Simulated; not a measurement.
Run report: SrLi2SnS4, single-point calculation

System: SrLi2SnS4 (I-42m, 8 atoms in the cell).
Method: DFT LDA, scalar-relativistic, plane waves, PAW, no spin polarisation.

The structure derives from an entry of the Crystallography Open Database. Figures and captions count atoms from 1; the log counts them from 0 in places.

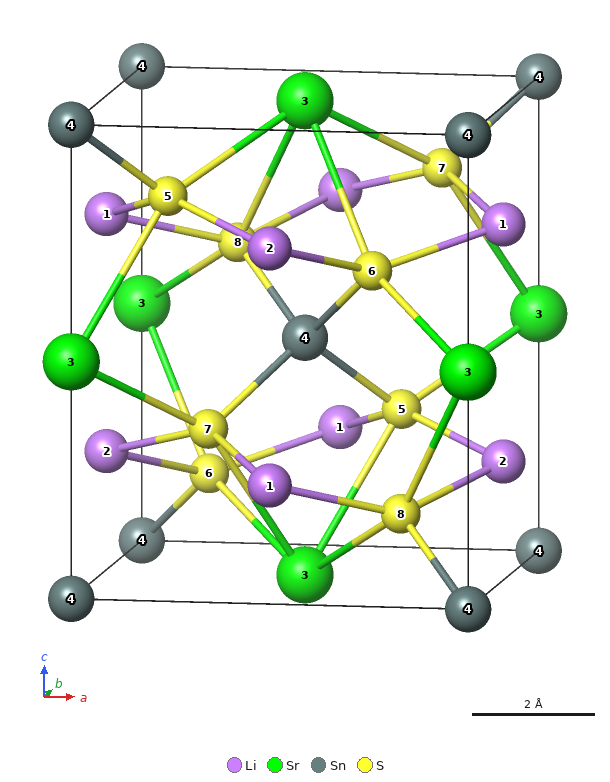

Fig. 1: The structure as given in the input (ball-and-stick view of the cell 2 times as large as that of the calculation, set on its symmetry axes, seen slightly off an axis; atoms are numbered from 1 in the order of the input). An atom can appear more than once, as a periodic image. Near neighbours in the periodic cell (some may lie outside the picture): Li has 4 S at 2.47 Å; Sr has 8 S at 3.08 to 3.25 Å; Sn has 4 S at 2.37 Å; S has 2 Li at 2.47 Å, 1 Sn at 2.37 Å and 2 Sr at 3.08 to 3.25 Å.

### Summary

```csv
quantity,value
outcome,converged
space group (tolerance 0.01 Å),I-42m (121)
electrons treated,54
free energy,−13215.4306 eV
Fermi energy,6.057 eV
gap on the k-point mesh,2.46 eV
pressure,−1.52 GPa
largest force (length of the vector),0.314 eV/Å
hardware,"2 threads of Arm Neoverse N1, 98 GiB of memory available, shared host"
wall time,68 s (CPU time 2.2 min)
peak memory,0.48 GiB
```

### The input
```yaml
crystal:
  lattice:
    - [-3.3295, 3.3295, 3.959]
    - [3.3295, -3.3295, 3.959]
    - [3.3295, 3.3295, -3.959]
  atoms:
    - { symbol: Li, position: [0.25, 0.75, 0.5] }
    - { symbol: Li, position: [0.75, 0.25, 0.5] }
    - { symbol: Sr, position: [0.5, 0.5, 0.0] }
    - { symbol: Sn, position: [0.0, 0.0, 0.0] }
    - { symbol: S, position: [0.03526, 0.03526, 0.4132] }
    - { symbol: S, position: [0.96474, 0.37794, 0.0] }
    - { symbol: S, position: [0.62206, 0.62206, 0.5868] }
    - { symbol: S, position: [0.37794, 0.96474, 0.0] }
basis:
  ecutwfc: 420
  fft_grid_basis: typed
kpoints:
  mp_grid: { grid: [6, 6, 6] }
hamiltonian:
  xc: lda
  pseudopotentials: { kind: paw }
scf:
  occupations: { method: gaussian, width: 0.05 }
output:
  forces: true
  stress: true
  eigenvalues: true
  bader: true
  write_density: true
  volumetric_format: npy
  elf: true
```

Launched with:
```bash
dft run input.yaml --threads 2 --pin off --max-ram 4096MiB --backend cpu --events-out ev --progress --plain --runs-dir out
```

### What the program printed
```
Engine: dft, aarch64-unknown-linux-gnu
Pseudopotentials: kind: paw
Pseudopotential: Li, paw, valence charge 3, recommended cutoff 420 eV (normal), Li.paw
Pseudopotential: Sr, paw, valence charge 10, recommended cutoff 420 eV (normal), Sr.paw
Pseudopotential: Sn, paw, valence charge 14, recommended cutoff 420 eV (normal), Sn.paw
Pseudopotential: S, paw, valence charge 6, recommended cutoff 420 eV (normal), S.paw
Functional definition: SPW92
  exchange = slater_x
  correlation = pw_c
Crystal: 8 atoms, lattice volume = 175.551 Å³
Basis set: ecut = 420 eV, 3445 PW (Γ)
Bands: 35, of which v1, the nominal top of the filled ones, is band 27 counted from 1 (26 counted from 0)
Symmetry: 8 space group operations
Space group: I-42m (ITA 121), of the structure as read, at distance tolerance 5.6e-5 Å
k-points: 30 of 216 (time reversal used)
Non-local potential: Li, projectors of the file, l = 0: 3, l = 1: 2, l = 2: 1
Non-local potential: Sr, projectors of the file, l = 0: 3, l = 1: 2, l = 2: 2
Non-local potential: Sn, projectors of the file, l = 0: 2, l = 1: 2, l = 2: 2, l = 3: 2
Non-local potential: S, projectors of the file, l = 0: 2, l = 1: 2, l = 2: 2
PAW form: soft (Blöchl's): semilocal exchange-correlation on the pseudo side does not see the compensation charge
PAW frozen core: Sr, regenerated for the run's functional, and the local potential with it (the file was generated under x = pbe(κ = 0.804, μ = 0.2195149727645171), c = pbe(β = 0.06672455060314922))
PAW frozen core: Sn, regenerated for the run's functional, and the local potential with it (the file was generated under x = pbe(κ = 0.804, μ = 0.2195149727645171), c = pbe(β = 0.06672455060314922))
PAW frozen core: S, regenerated for the run's functional, and the local potential with it (the file was generated under x = pbe(κ = 0.804, μ = 0.2195149727645171), c = pbe(β = 0.06672455060314922))
PAW one-centre angular grid: Li, 110 points (default); XC on 64 Gauss nodes
PAW one-centre angular grid: Sr, 110 points (default); XC on 64 Gauss nodes
PAW one-centre angular grid: Sn, 590 points (default); XC on 64 Gauss nodes
PAW one-centre angular grid: S, 110 points (default); XC on 64 Gauss nodes
Initial density: superposition of atomic densities (neutral atoms: chi_scale 0, normalization atom), corrected by the library's trained network
Initial wavefunctions: pseudopotential atomic-orbital guess
Functional: x = slater, c = lda
SCF iter   1: F=—  HF=-13215.457169 eV  |F-HF|=—  |Δ(HF+E_count)|=         —  Δρ=6.29e-3  dr2=6.76e-2  ethr=1.77e-3  ⟨swp⟩=8.9  Hψ=5826  notcnv=0  defer=12
preconditioner: auto → Resta (q_TF=auto, 2.242 Å⁻¹)  ε∞=3.5  [insulator: Δε(μ)=2.371 eV  Ē_g=10.984 eV  σ=0.050 eV  W_gap=1.00  n_scr=26 (ndim 8)  ℏωp=17.3 eV  f_vac=0.016  D(μ)=0.00/eV (n_scr^D=0)  ε∞_Penn≈3.5]
SCF iter   2: F=—  HF=-13215.435444 eV  |F-HF|=—  |Δ(HF+E_count)|=   2.17e-2  Δρ=2.99e-3  dr2=1.23e-2  ethr=1.25e-4  ⟨swp⟩=2.0  Hψ=2168  notcnv=0  defer=51
SCF iter   3: F=—  HF=-13215.430605 eV  |F-HF|=—  |Δ(HF+E_count)|=   4.84e-3  Δρ=5.92e-4  dr2=6.15e-4  ethr=2.27e-5  ⟨swp⟩=2.2  Hψ=1677  notcnv=0  defer=51
SCF iter   4: F=—  HF=-13215.430531 eV  |F-HF|=—  |Δ(HF+E_count)|=   7.35e-5  Δρ=1.38e-4  dr2=4.61e-5  ethr=1.14e-6  ⟨swp⟩=2.7  Hψ=1706  notcnv=0  defer=51
SCF iter   5: F=—  HF=-13215.430604 eV  |F-HF|=—  |Δ(HF+E_count)|=   7.21e-5  Δρ=3.72e-5  dr2=3.21e-6  ethr=8.53e-8  ⟨swp⟩=2.2  Hψ=1464  notcnv=0  defer=51
SCF iter   6: F=—  HF=-13215.430605 eV  |F-HF|=—  |Δ(HF+E_count)|=   1.10e-6  Δρ=9.81e-6  dr2=2.44e-7  ethr=5.95e-9  ⟨swp⟩=2.1  Hψ=1663  notcnv=0  defer=51
SCF iter   7: F=-13215.430605 eV  HF=-13215.430605 eV  |F-HF|=2.57e-9  |Δ(HF+E_count)|=   9.29e-8  Δρ=2.41e-6  dr2=1.77e-8  ethr=1.85e-10  ⟨swp⟩=11.5  Hψ=5451  notcnv=0
SCF 1 converged in 7 iterations: F = -13215.430605 eV  dr2 = 1.77e-8
  greatest PAW one-centre occupation: 1.000 electrons in one spin orbital (limit 2), on the Li atom at site 1 (counted from 0), in its partial waves of l = 0
```

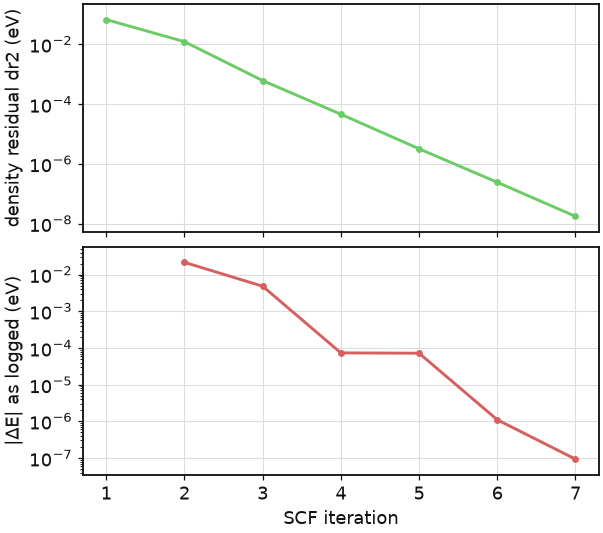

Fig. 2: Convergence of the self-consistent field: density residual dr2 and size of the energy change against the SCF iteration. The residual falls at every step.

```
SCF converged after 7 iterations
Free energy (F): -13215.430605 eV
Harris-Foulkes:  -13215.430605 eV  (|F-HF|=2.57e-9)
Internal energy: -13215.430605 eV  (E = F + TS)
E sigma→0 (E₀):  -13215.430605 eV
Fermi energy:    6.056583 eV
--- Per-component energies (eV) ---
  E_band       = -429.940987
  E_kinetic    = 907.844211
  E_local      = -2762.010032  (includes V_loc(G=0)·N_el)
  E_nonlocal   = 231.326907
  E_hartree    = 1142.195694
  E_xc         = -957.264076
  E_vxc        = -639.995161  (∫ρ·V_xc dr)
  E_paw        = -8909.440229  (= ΣΔE_a)
  E_vpaw       = -451.498971  (= ΣTr[D̂ρ^β])
  E_aug_tail   = 0.000042  (compensation charges beyond the density's cutoff)
  E_ewald      = -2869.414945
  E_core_change = 1.331824  (= ΣΔE_core)
  E_smearing   = -0.000000  (= −TS)
  E_closure    = 0.000000  (closes the sum)
  Σ components = -13215.430605   (vs F -13215.430605, Δ=0.00e0)
--- Forces (eV/Å), atoms counted from 1 ---
  atom   1  Li     0.00000000    -0.00000000     0.00000000
  atom   2  Li     0.00000000     0.00000000     0.00000000
  atom   3  Sr    -0.00000000     0.00000000     0.00000000
  atom   4  Sn     0.00000000     0.00000000     0.00000000
  atom   5  S      0.16431675     0.16431675    -0.21145728
  atom   6  S      0.16431675    -0.16431675     0.21145728
  atom   7  S     -0.16431675    -0.16431675    -0.21145728
  atom   8  S     -0.16431675     0.16431675     0.21145728
  max |Σ_I F_I| component: 2.78e-17 eV/Å
--- Stress (GPa, compression-positive) ---
       -1.670091      -0.000000      -0.000000
        0.000000      -1.670091      -0.000000
       -0.000000      -0.000000      -1.232048
  P = ⅓ Tr σ = -1.5241 GPa (-15.241 kbar)
--- Band table (eV; the first three rows and the last of 30) ---
  k-point 0: bands = ["-38.7191", "-38.7188", "-29.1390", "-16.0732", "-16.0732", "-16.0614", "-15.9666", "-15.9461", "-11.2113", "-11.1979", "-11.1979", "-7.8403", "-6.2428", "-6.2428", "-5.9929", "-1.0578", "1.0323", "1.0323", "1.0378", "2.7109", "3.0764", "3.0764", "3.8054", "3.8117", "4.3576", "4.4389", "4.4389", "7.2972", "8.5510", "9.3039", "9.7032", "9.9921", "10.7249", "10.7249", "10.7615"]
  k-point 1: bands = ["-38.7191", "-38.7188", "-29.1390", "-16.0732", "-16.0728", "-16.0614", "-15.9666", "-15.9461", "-11.2173", "-11.2040", "-11.1979", "-7.7574", "-6.2957", "-6.2422", "-6.0504", "-1.1603", "1.0035", "1.1454", "1.4360", "2.8296", "3.0203", "3.0216", "3.7480", "4.0028", "4.0947", "4.2747", "4.3111", "7.5837", "8.5010", "8.9033", "9.6217", "9.9516", "10.5825", "10.6699", "10.8987"]
  k-point 2: bands = ["-38.7191", "-38.7188", "-29.1390", "-16.0733", "-16.0720", "-16.0612", "-15.9666", "-15.9461", "-11.2275", "-11.2170", "-11.1981", "-7.5795", "-6.3781", "-6.2408", "-6.1974", "-1.2822", "0.9496", "1.3990", "2.2573", "2.9500", "2.9666", "3.2344", "3.2525", "3.7955", "3.9115", "4.0679", "4.3086", "7.7029", "8.6368", "8.9769", "9.2954", "9.7018", "10.1201", "10.2765", "10.9367"]
  k-point 29: bands = ["-38.7190", "-38.7189", "-29.1388", "-16.0717", "-16.0717", "-16.0606", "-15.9667", "-15.9462", "-11.2491", "-11.2236", "-11.2236", "-7.1297", "-6.5406", "-6.3680", "-6.3680", "-1.4822", "1.8028", "1.8763", "2.5508", "2.5508", "2.7330", "2.7872", "2.7872", "3.0384", "4.3384", "4.3384", "4.8291", "7.2841", "8.7866", "8.7866", "9.1530", "10.0297", "10.4486", "10.9304", "10.9304"]
--- Bader charges: 8 sites ---
  site symbol  charge [e]  shift [e]
     0     Li      0.8649     0.0008
     1     Li      0.8649     0.0008
     2     Sr      1.4911     0.0000
     3     Sn      1.4040     0.0026
     4      S     -1.1562     0.0010
     5      S     -1.1562     0.0010
     6      S     -1.1562     0.0010
     7      S     -1.1562     0.0010
  estimated error of the sums over rays = 6.2e-4 e
```

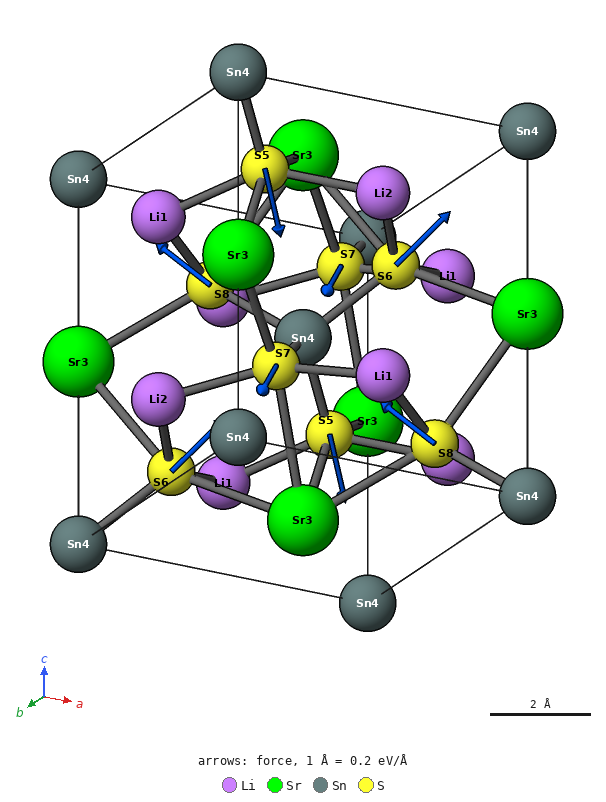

Fig. 3: Forces on the atoms as blue arrows (ball-and-stick view of the cell 2 times as large as that of the calculation, set on its symmetry axes, seen at an oblique angle; atoms are numbered from 1 in the order of the input). The largest act on all 4 S atoms (0.31 eV/Å). The geometry is not a stationary point of this energy.

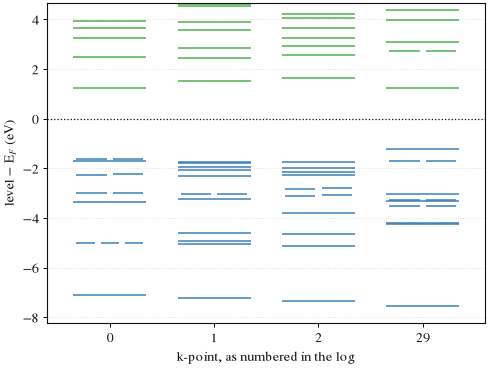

Fig. 4: Kohn–Sham levels near the Fermi level (dotted) at the few k-points that the log prints; levels within 0.02 eV of each other stand side by side. Among these points the highest filled and lowest empty levels are 2.45 eV apart, which is the gap on the mesh.
